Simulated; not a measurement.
Run report: Ti$_{27}$N$_{26}$Cl, geometry relaxation (part 1 of 3)

- system: Ti$_{27}$N$_{26}$Cl (defect cell, 54 atoms in the cell)
- method: DFT PBE, scalar-relativistic, plane waves, PAW, spin-polarised

The structure derives from an entry of the Crystallography Open Database.

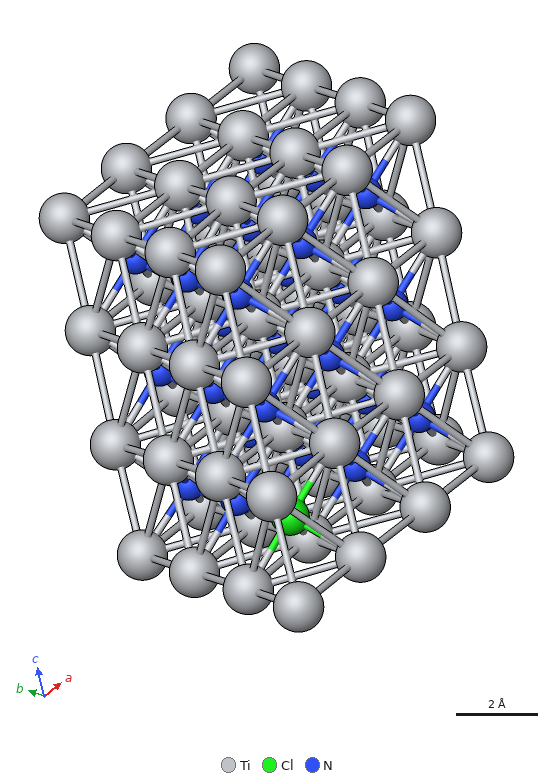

The structure as given in the input (ball-and-stick view of the cell of the calculation, seen slightly off an axis). An atom can appear more than once, as a periodic image.

Input file:
```yaml
crystal:
  lattice:
    - [0.0, 6.357, 6.357]
    - [6.357, 0.0, 6.357]
    - [6.357, 6.357, 0.0]
  atoms:
    - { symbol: Ti, position: [0.0, 0.0, 0.0] }
    - { symbol: Ti, position: [-0.0043247002, 0.0031476923, 0.3290520334], spin: 0.5 }
    - { symbol: Ti, position: [0.0, 0.0, 0.666667] }
    - { symbol: Ti, position: [0.0065684331, 0.3305651975, -0.001656498], spin: 0.5 }
    - { symbol: Ti, position: [-0.0004401846, 0.3311376835, 0.336285758], spin: 0.5 }
    - { symbol: Ti, position: [0.0, 0.333333, 0.666667] }
    - { symbol: Ti, position: [0.0, 0.666667, 0.0] }
    - { symbol: Ti, position: [0.0, 0.666667, 0.333333] }
    - { symbol: Ti, position: [0.0, 0.666667, 0.666667] }
    - { symbol: Ti, position: [0.3299373788, 0.0035351235, 0.0006954971], spin: 0.5 }
    - { symbol: Ti, position: [0.3297251074, 0.0010478037, 0.3390042165], spin: 0.5 }
    - { symbol: Ti, position: [0.333333, 0.0, 0.666667] }
    - { symbol: Ti, position: [0.3299163131, 0.3299771658, 0.007618685], spin: 0.5 }
    - { symbol: Ti, position: [0.333333, 0.333333, 0.333333] }
    - { symbol: Ti, position: [0.333333, 0.333333, 0.666667] }
    - { symbol: Ti, position: [0.333333, 0.666667, 0.0] }
    - { symbol: Ti, position: [0.333333, 0.666667, 0.333333] }
    - { symbol: Ti, position: [0.333333, 0.666667, 0.666667] }
    - { symbol: Ti, position: [0.666667, 0.0, 0.0] }
    - { symbol: Ti, position: [0.666667, 0.0, 0.333333] }
    - { symbol: Ti, position: [0.666667, 0.0, 0.666667] }
    - { symbol: Ti, position: [0.666667, 0.333333, 0.0] }
    - { symbol: Ti, position: [0.666667, 0.333333, 0.333333] }
    - { symbol: Ti, position: [0.666667, 0.333333, 0.666667] }
    - { symbol: Ti, position: [0.666667, 0.666667, 0.0] }
    - { symbol: Ti, position: [0.666667, 0.666667, 0.333333] }
    - { symbol: Ti, position: [0.666667, 0.666667, 0.666667] }
    - { symbol: Cl, position: [0.1629449411, 0.1666998162, 0.1711416191], spin: 0.5 }
    - { symbol: "N", position: [0.1644399453, 0.1693644511, 0.4969199525] }
    - { symbol: "N", position: [0.1627615818, 0.1720792878, 0.8320601268] }
    - { symbol: "N", position: [0.1612142394, 0.5093312699, 0.1688483678] }
    - { symbol: "N", position: [0.166667, 0.5, 0.5] }
    - { symbol: "N", position: [0.1661496474, 0.5045293617, 0.8300043375] }
    - { symbol: "N", position: [0.1689069225, 0.8279339108, 0.1612790708] }
    - { symbol: "N", position: [0.163848993, 0.8382826565, 0.5006348382] }
    - { symbol: "N", position: [0.166667, 0.833333, 0.833333] }
    - { symbol: "N", position: [0.5029377995, 0.1664228188, 0.1706901983] }
    - { symbol: "N", position: [0.5, 0.166667, 0.5] }
    - { symbol: "N", position: [0.4987817795, 0.172822833, 0.8327297699] }
    - { symbol: "N", position: [0.5, 0.5, 0.166667] }
    - { symbol: "N", position: [0.5, 0.5, 0.5] }
    - { symbol: "N", position: [0.5, 0.5, 0.833333] }
    - { symbol: "N", position: [0.4987939922, 0.8271072439, 0.1708265606] }
    - { symbol: "N", position: [0.5, 0.833333, 0.5] }
    - { symbol: "N", position: [0.5, 0.833333, 0.833333] }
    - { symbol: "N", position: [0.8357982225, 0.1619053939, 0.1685610417] }
    - { symbol: "N", position: [0.8382400062, 0.1722200973, 0.4976270883] }
    - { symbol: "N", position: [0.833333, 0.166667, 0.833333] }
    - { symbol: "N", position: [0.8339971271, 0.4975667084, 0.1722129086] }
    - { symbol: "N", position: [0.833333, 0.5, 0.5] }
    - { symbol: "N", position: [0.833333, 0.5, 0.833333] }
    - { symbol: "N", position: [0.833333, 0.833333, 0.166667] }
    - { symbol: "N", position: [0.833333, 0.833333, 0.5] }
    - { symbol: "N", position: [0.833333, 0.833333, 0.833333] }
magnetization:
  spin_polarized: true
basis:
  ecutwfc: 420
  fft_grid_basis: typed
kpoints:
  mp_grid: { grid: [2, 2, 2] }
hamiltonian:
  xc: pbe
  pseudopotentials: { kind: paw }
scf:
  occupations: { method: gaussian, width: 0.05 }
output:
  forces: true
  stress: false
  eigenvalues: false
  bader: false
  write_density: false
  volumetric_format: npy
  populations: true
relax:
  adjacent_minimum: "off"
  max_steps: 30
  f_tol: 0.05
```

Run as:
```bash
dft run input.yaml --threads 8 --pin off --max-ram 16384MiB --backend cpu --events-out ev --progress --plain --runs-dir out
```

Log:
```
settings of this run that can trade accuracy for cost: output.eigenvalues: false. Do not mix this run's numbers with those of runs without the same settings; the input reference describes each key
Engine: dft, aarch64-unknown-linux-gnu
Pseudopotentials: kind: paw
Pseudopotential: Ti, paw, valence charge 12, recommended cutoff 420 eV (normal), Ti.paw
Pseudopotential: Cl, paw, valence charge 7, recommended cutoff 420 eV (normal), Cl.paw
Pseudopotential: N, paw, valence charge 5, recommended cutoff 420 eV (normal), N.paw
Functional definition: PBE
  parameter kappa = 0.804
  parameter beta = 0.06672455060314922
  exchange = pbe_x(kappa = kappa, mu = beta*pi^2/3)
  correlation = pbe_c(beta = beta)
Crystal: 54 atoms, lattice volume = 513.791 Å³
Basis set: ecut = 420 eV, 9985 PW (Γ), exchange–correlation on 128×128×128 points (8 copies of the dense FFT grid, shifted against one another)
Bands: 287, of which v1, the nominal top of the filled ones, is band 231 counted from 1 (230 counted from 0)
Symmetry: 1 space group operations
Space group: P1 (ITA 1), of the structure as read, at distance tolerance 8.0e-5 Å
Magnetic group: BNS 1.1 (UNI 1), of the structure as read, at distance tolerance 8.0e-5 Å
k-points: 8
Non-local potential: Ti, projectors of the file, l = 0: 3, l = 1: 2, l = 2: 3, l = 3: 1
Non-local potential: Cl, projectors of the file, l = 0: 2, l = 1: 2, l = 2: 2
Non-local potential: N, projectors of the file, l = 0: 2, l = 1: 2, l = 2: 1
PAW form: soft (Blöchl's): semilocal exchange-correlation on the pseudo side does not see the compensation charge
PAW one-centre angular grid: Ti, 590 points (default); XC on 64 Gauss nodes
PAW one-centre angular grid: Cl, 110 points (default); XC on 64 Gauss nodes
PAW one-centre angular grid: N, 110 points (default); XC on 64 Gauss nodes
Initial density: superposition of atomic densities (chi_scale 0.1, normalization cell, long waves kept (reshape's long-wave potential 0.05 eV rms))
Starting moments: Σ|m| = 3.5 μB on 7 of 54 sites
Initial wavefunctions: pseudopotential atomic-orbital guess
Functional: x = pbe(κ = 0.804, μ = 0.2195149727645171), c = pbe(β = 0.06672455060314922)
SCF iter   1: F=—  HF=-78650.256353 eV  |F-HF|=—  |Δ(HF+E_count)|=         —  Δρ=4.27e-2 (↑4.27e-2 ↓3.77e-2)  dr2=5.67e1  dr2_m=3.70e-1  M=1.808 μB ∫|m|=2.067 μB  β_m=0.30  ethr=3.10e-3  ⟨swp⟩=4.3  Hψ=16426  notcnv=0
Mixer restart at iter 1: flushing history
preconditioner: auto → Kerker (q_TF=auto, 2.679 Å⁻¹)  [metal: Δε(μ)=0.004 eV  Ē_g=9.228 eV  σ=0.050 eV  W_gap=0.04  n_scr=168 (ndim 8)  ℏωp=25.6 eV  f_vac=0.000  D(μ)=21.68/eV (n_scr^D=168)]
spin=Collinear: Kerker preconditioning applied to the charge; magnetization (m = ρ↑ − ρ↓) channel mixes plain (no charge-response kernel on spin).
SCF iter   2: F=—  HF=-78640.941923 eV  |F-HF|=—  |Δ(HF+E_count)|=    9.31e0  Δρ=2.37e-2 (↑2.37e-2 ↓1.90e-2)  dr2=1.99e1  dr2_m=2.21e-1  M=1.188 μB ∫|m|=1.575 μB  β_m=0.43  ethr=3.10e-3  ⟨swp⟩=2.4  Hψ=7482  notcnv=0  defer=689
SCF iter   3: F=—  HF=-78638.172632 eV  |F-HF|=—  |Δ(HF+E_count)|=    2.77e0  Δρ=1.17e-2 (↑1.04e-2 ↓1.17e-2)  dr2=2.45e0  dr2_m=7.65e-2  M=0.433 μB ∫|m|=0.899 μB  β_m=0.62  ethr=3.10e-3  ⟨swp⟩=2.9  Hψ=6921  notcnv=0  defer=692
SCF iter   4: F=—  HF=-78640.070630 eV  |F-HF|=—  |Δ(HF+E_count)|=    1.90e0  Δρ=4.78e-3 (↑3.96e-3 ↓4.78e-3)  dr2=4.54e-1  dr2_m=8.34e-3  M=0.192 μB ∫|m|=0.470 μB  β_m=0.69  ethr=5.31e-4  ⟨swp⟩=3.4  Hψ=12032  notcnv=0  defer=722
SCF iter   5: F=—  HF=-78640.188739 eV  |F-HF|=—  |Δ(HF+E_count)|=   1.18e-1  Δρ=3.70e-3 (↑3.42e-3 ↓3.70e-3)  dr2=4.46e-1  dr2_m=3.37e-3  M=0.108 μB ∫|m|=0.320 μB  β_m=0.64  ethr=9.85e-5  ⟨swp⟩=2.0  Hψ=6117  notcnv=0  defer=722
SCF iter   6: F=—  HF=-78640.174285 eV  |F-HF|=—  |Δ(HF+E_count)|=   1.45e-2  Δρ=1.40e-3 (↑1.17e-3 ↓1.40e-3)  dr2=5.25e-2  dr2_m=1.43e-3  M=0.070 μB ∫|m|=0.220 μB  β_m=0.70  ethr=9.68e-5  ⟨swp⟩=2.0  Hψ=5781  notcnv=0  defer=722
SCF iter   7: F=—  HF=-78640.174930 eV  |F-HF|=—  |Δ(HF+E_count)|=         —  Δρ=7.99e-4 (↑7.99e-4 ↓4.75e-4)  dr2=8.49e-3  dr2_m=6.80e-4  M=0.003 μB ∫|m|=0.069 μB  β_m=0.70  ethr=1.14e-5  ⟨swp⟩=2.1  Hψ=6032  notcnv=0  defer=722
Mixer restart at iter 7: flushing history
SCF iter   8: F=—  HF=-78640.177272 eV  |F-HF|=—  |Δ(HF+E_count)|=   2.34e-3  Δρ=5.39e-4 (↑5.39e-4 ↓4.98e-4)  dr2=8.47e-3  dr2_m=1.53e-4  M=-0.001 μB ∫|m|=0.039 μB  β_m=0.62  ethr=1.84e-6  ⟨swp⟩=3.0  Hψ=8448  notcnv=0  defer=722
SCF iter   9: F=—  HF=-78640.176662 eV  |F-HF|=—  |Δ(HF+E_count)|=   6.10e-4  Δρ=2.43e-4 (↑2.43e-4 ↓2.18e-4)  dr2=1.41e-3  dr2_m=7.65e-5  M=-0.001 μB ∫|m|=0.029 μB  β_m=0.63  ethr=1.84e-6  ⟨swp⟩=2.0  Hψ=5646  notcnv=0  defer=722
SCF iter  10: F=—  HF=-78640.176601 eV  |F-HF|=—  |Δ(HF+E_count)|=   6.09e-5  Δρ=1.21e-4 (↑1.21e-4 ↓1.02e-4)  dr2=2.89e-4  dr2_m=1.83e-5  M=-0.002 μB ∫|m|=0.016 μB  β_m=0.63  ethr=3.06e-7  ⟨swp⟩=2.0  Hψ=5647  notcnv=0  defer=722
SCF iter  11: F=—  HF=-78640.176589 eV  |F-HF|=—  |Δ(HF+E_count)|=   1.23e-5  Δρ=5.63e-5 (↑5.63e-5 ↓5.42e-5)  dr2=1.15e-4  dr2_m=2.15e-6  M=-0.002 μB ∫|m|=0.007 μB  β_m=0.57  ethr=6.28e-8  ⟨swp⟩=2.0  Hψ=5942  notcnv=0  defer=722
SCF iter  12: F=—  HF=-78640.176587 eV  |F-HF|=—  |Δ(HF+E_count)|=   2.02e-6  Δρ=3.07e-5 (↑2.30e-5 ↓3.07e-5)  dr2=3.91e-5  dr2_m=3.11e-7  M=-0.001 μB ∫|m|=0.004 μB  β_m=0.67  ethr=1.36e-8  ⟨swp⟩=2.0  Hψ=10715  notcnv=0
SCF iter  13: F=-78640.176580 eV  HF=-78640.176584 eV  |F-HF|=4.38e-6  |Δ(HF+E_count)|=   2.40e-6  Δρ=1.24e-5 (↑1.24e-5 ↓1.10e-5)  dr2=5.08e-6  dr2_m=6.56e-8  M=-0.001 μB ∫|m|=0.002 μB  ethr=8.49e-9  ⟨swp⟩=3.0  Hψ=9732  notcnv=0
WARN: the starting moments were not kept: the SCF closed with an absolute magnetisation of 1.9e-3 μB, where they sum to 3.5 μB in size (7 sites). That is at most 0.1 of that sum. Measured as dr2_m measures the in/out step, that magnetisation stands 7.9e-8 eV from none, at or under the dr2_threshold of 6.3e-5 eV: it is no larger than a step whose dr2_m would equal this threshold. The system may hold no moment; this SCF shows only that its start led to no more than that. To try another start: raise the starting moments (crystal.atoms[].spin, magnetization.per_species, magnetization.initial_magnetization, or on a non-collinear deck that types none of these the spinor_matrix: blocks that start its atoms; where the total moment is fixed, keep their sum and leave initial_magnetization as it is; typed ones take the place of any that the run laid by itself, positive ones on a crystal's lanthanoids without a Hubbard term where scf.initial_density.shell_occupations: [] is typed) or, if the notice of its spin-set hold's release reads "site moments contracting" or "site moments show no strong build", lengthen the hold (scf.mixing.spin_hold: { on: { confirm: 4 } }). Each may lead to a state that holds a moment. A second SCF, from the converged charge density, with the starting moments and any scf.initial_density.shell_occupations laid on it anew, would have followed, and was not run: the deck does not ask for one (magnetization.retry_lost_moments is false, the default). To let it run, set magnetization.retry_lost_moments: true and run the deck again, where that key's refused combinations let it; where memory then withholds it, that run's warning says so.
SCF 1 converged in 13 iterations: F = -78640.176580 eV  dr2 = 5.08e-6
  greatest PAW one-centre occupation: 0.999 electrons in one spin orbital (limit 2), on the Ti atom at site 15 (counted from 0), in its partial waves of l = 0
relax step   1: F+E_penalty+E_count = -78640.17657985 eV  Δ(F+E_penalty+E_count) = +0.000e0 eV  max|allowed force component| = 4.241e0 eV/Å  Δτ_max = 0.0000 Å  (13 SCF iters, dr2 threshold 6.25e-5 eV, accepted)
Initial density: handed on by an earlier stage of this run
Starting moments: Σ|m| = 3.5 μB on 7 of 54 sites; this step starts from the density that it was given
Initial wavefunctions: those handed on with the density
iter 1 solved again at ethr=8.33e-4 eV; its pass at ethr=3.10e-3 eV (dr2=3.84e0 eV) is discarded
SCF iter   1: F=—  HF=-78642.468852 eV  |F-HF|=—  |Δ(HF+E_count)|=         —  Δρ=7.49e-3 (↑6.94e-3 ↓7.49e-3)  dr2=3.94e0  dr2_m=4.25e-2  M=-0.018 μB ∫|m|=0.079 μB  β_m=0.30  ethr=8.33e-4  ⟨swp⟩=1.2  Hψ=14141  notcnv=0  defer=638
preconditioner: auto → Resta (q_TF=auto, 2.679 Å⁻¹)  ε∞=10.1  [insulator: Δε(μ)=0.093 eV  Ē_g=8.513 eV  σ=0.050 eV  W_gap=0.66  n_scr=168 (ndim 8)  ℏωp=25.6 eV  f_vac=0.000  D(μ)=21.05/eV (n_scr^D=168)  ε∞_Penn≈10.1]
spin=Collinear: Resta preconditioning applied to the charge; magnetization (m = ρ↑ − ρ↓) channel mixes plain (no charge-response kernel on spin).
SCF iter   2: F=—  HF=-78642.405489 eV  |F-HF|=—  |Δ(HF+E_count)|=   6.34e-2  Δρ=4.59e-3 (↑4.20e-3 ↓4.59e-3)  dr2=1.26e0  dr2_m=2.23e-2  M=-0.013 μB ∫|m|=0.060 μB  β_m=0.43  ethr=8.33e-4  ⟨swp⟩=2.0  Hψ=5028  notcnv=0  defer=640
SCF iter   3: F=—  HF=-78642.260394 eV  |F-HF|=—  |Δ(HF+E_count)|=   1.45e-1  Δρ=2.86e-3 (↑2.81e-3 ↓2.86e-3)  dr2=4.83e-1  dr2_m=4.31e-3  M=-0.007 μB ∫|m|=0.031 μB  β_m=0.43  ethr=2.72e-4  ⟨swp⟩=3.8  Hψ=8082  notcnv=0  defer=648
SCF iter   4: F=—  HF=-78642.184146 eV  |F-HF|=—  |Δ(HF+E_count)|=   7.62e-2  Δρ=1.23e-3 (↑1.23e-3 ↓1.19e-3)  dr2=5.63e-2  dr2_m=2.32e-4  M=-0.003 μB ∫|m|=0.012 μB  β_m=0.46  ethr=1.05e-4  ⟨swp⟩=2.0  Hψ=6916  notcnv=0  defer=672
SCF iter   5: F=—  HF=-78642.180527 eV  |F-HF|=—  |Δ(HF+E_count)|=   3.62e-3  Δρ=7.48e-4 (↑7.46e-4 ↓7.48e-4)  dr2=2.32e-2  dr2_m=6.25e-6  M=-0.001 μB ∫|m|=0.005 μB  β_m=0.44  ethr=1.22e-5  ⟨swp⟩=2.0  Hψ=6981  notcnv=0  defer=672
SCF iter   6: F=—  HF=-78642.181155 eV  |F-HF|=—  |Δ(HF+E_count)|=   6.29e-4  Δρ=3.63e-4 (↑3.49e-4 ↓3.63e-4)  dr2=3.07e-3  dr2_m=8.12e-6  M=-0.001 μB ∫|m|=0.003 μB  β_m=0.53  ethr=5.04e-6  ⟨swp⟩=2.0  Hψ=4830  notcnv=0  defer=672
SCF iter   7: F=—  HF=-78642.182129 eV  |F-HF|=—  |Δ(HF+E_count)|=   9.74e-4  Δρ=1.44e-4 (↑1.41e-4 ↓1.44e-4)  dr2=6.40e-4  dr2_m=3.98e-7  M=-0.000 μB ∫|m|=0.001 μB  β_m=0.50  ethr=6.66e-7  ⟨swp⟩=2.0  Hψ=6556  notcnv=0  defer=672
SCF iter   8: F=—  HF=-78642.182085 eV  |F-HF|=—  |Δ(HF+E_count)|=   4.42e-5  Δρ=7.21e-5 (↑6.99e-5 ↓7.21e-5)  dr2=1.51e-4  dr2_m=1.80e-7  M=-0.000 μB ∫|m|=0.001 μB  β_m=0.52  ethr=1.39e-7  ⟨swp⟩=2.0  Hψ=6596  notcnv=0  defer=672
SCF iter   9: F=—  HF=-78642.182104 eV  |F-HF|=—  |Δ(HF+E_count)|=   1.84e-5  Δρ=3.53e-5 (↑3.34e-5 ↓3.53e-5)  dr2=3.32e-5  dr2_m=1.84e-7  M=-0.000 μB ∫|m|=0.001 μB  β_m=0.52  ethr=3.28e-8  ⟨swp⟩=2.0  Hψ=6050  notcnv=0  defer=672
SCF iter  10: F=-78642.182084 eV  HF=-78642.182109 eV  |F-HF|=2.47e-5  |Δ(HF+E_count)|=   5.18e-6  Δρ=2.71e-5 (↑2.60e-5 ↓2.71e-5)  dr2=2.85e-5  dr2_m=6.56e-8  M=-0.000 μB ∫|m|=0.000 μB  ethr=7.21e-9  ⟨swp⟩=1.2  Hψ=10377  notcnv=0
the starting moments were not kept: the SCF closed with an absolute magnetisation of 3.8e-4 μB, where they sum to 3.5 μB in size (7 sites). That is at most 0.1 of that sum. Measured as dr2_m measures the in/out step, that magnetisation stands 2.9e-9 eV from none, at or under the dr2_threshold of 1.0e-4 eV: it is no larger than a step whose dr2_m would equal this threshold.
SCF 2 converged in 10 iterations: F = -78642.182084 eV  dr2 = 2.85e-5
[... from here on the iterations of each SCF are left out, up to the last one ...]
relax step   2: F+E_penalty+E_count = -78642.18208403 eV  Δ(F+E_penalty+E_count) = -2.006e0 eV  max|allowed force component| = 1.989e0 eV/Å  Δτ_max = 0.1365 Å  (10 SCF iters, dr2 threshold 1.00e-4 eV, accepted)
preconditioner: auto → Kerker (q_TF=auto, 2.679 Å⁻¹)  [metal: Δε(μ)=0.002 eV  Ē_g=8.546 eV  σ=0.050 eV  W_gap=0.02  n_scr=168 (ndim 8)  ℏωp=25.6 eV  f_vac=0.000  D(μ)=32.71/eV (n_scr^D=330)]
spin=Collinear: Kerker preconditioning applied to the charge; magnetization (m = ρ↑ − ρ↓) channel mixes plain (no charge-response kernel on spin).
the starting moments were not kept: the SCF closed with an absolute magnetisation of 7.4e-4 μB, where they sum to 3.5 μB in size (7 sites). That is at most 0.1 of that sum. Measured as dr2_m measures the in/out step, that magnetisation stands 9.4e-9 eV from none, at or under the dr2_threshold of 1.0e-4 eV: it is no larger than a step whose dr2_m would equal this threshold.
SCF 3 converged in 10 iterations: F = -78643.166612 eV  dr2 = 2.95e-5
relax step   3: F+E_penalty+E_count = -78643.16661193 eV  Δ(F+E_penalty+E_count) = -9.845e-1 eV  max|allowed force component| = 6.696e-1 eV/Å  Δτ_max = 0.1160 Å  (10 SCF iters, dr2 threshold 1.00e-4 eV, accepted)
preconditioner: auto → Kerker (q_TF=auto, 2.679 Å⁻¹)  [metal: Δε(μ)=0.042 eV  Ē_g=8.559 eV  σ=0.050 eV  W_gap=0.44  n_scr=168 (ndim 8)  ℏωp=25.6 eV  f_vac=0.000  D(μ)=29.70/eV (n_scr^D=282)]
spin=Collinear: Kerker preconditioning applied to the charge; magnetization (m = ρ↑ − ρ↓) channel mixes plain (no charge-response kernel on spin).
the starting moments were not kept: the SCF closed with an absolute magnetisation of 1.3e-4 μB, where they sum to 3.5 μB in size (7 sites). That is at most 0.1 of that sum. Measured as dr2_m measures the in/out step, that magnetisation stands 2.7e-10 eV from none, at or under the dr2_threshold of 5.1e-5 eV: it is no larger than a step whose dr2_m would equal this threshold.
SCF 4 converged in 12 iterations: F = -78643.222040 eV  dr2 = 5.73e-6
```

The run behind this (54 atoms in its input) took 3.6 min (wall time) on 8 threads of Arm Neoverse V2, with a peak memory of 6.1 GiB. The host was shared with other jobs. The program was a development build.
